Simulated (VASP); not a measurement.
# BAs: density of states

BAs, cubic, space group F4̄3m (No. 216), with a = 4.780 Å. Computed with r²SCAN+rVV10 in VASP (10 × 10 × 10 k-points). The cell was relaxed with r²SCAN+rVV10. Zero is the top of the valence band.

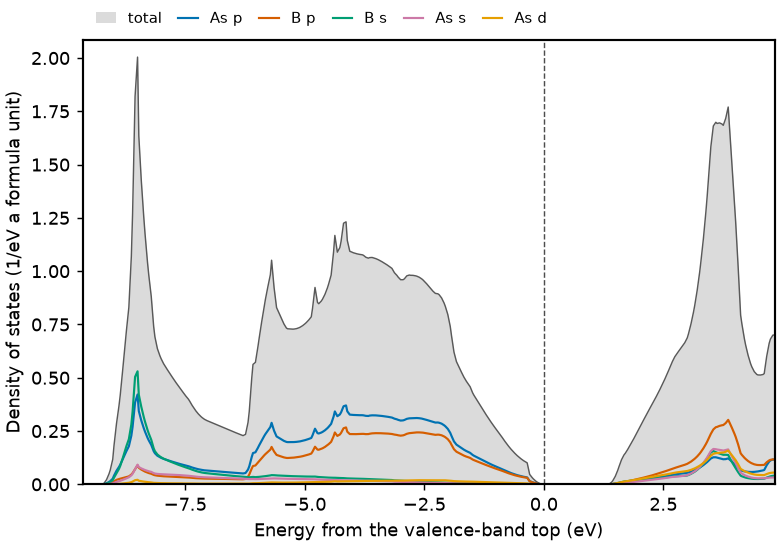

Between 0 and 1.34 eV the mesh has no states: that is the gap. From about −9.1 eV up to zero the filled states follow one another without a break and hold 6 electrons a formula unit. The run's other 2 electrons a formula unit lie deeper. Gaps from r²SCAN tend to fall short of measured ones. What lies between the atoms' spheres is in the total alone. The run leaves out spin–orbit coupling, which splits some of these states by up to a few tenths of an eV.

Run time: 18 s on 2 MPI ranks of Intel Xeon 6975P-C (Granite Rapids), shared host (VASP, SCF and DOS, r2SCAN+rVV10, BAs, 2 atoms, k-mesh 10×10×10, cutoff 420 eV).
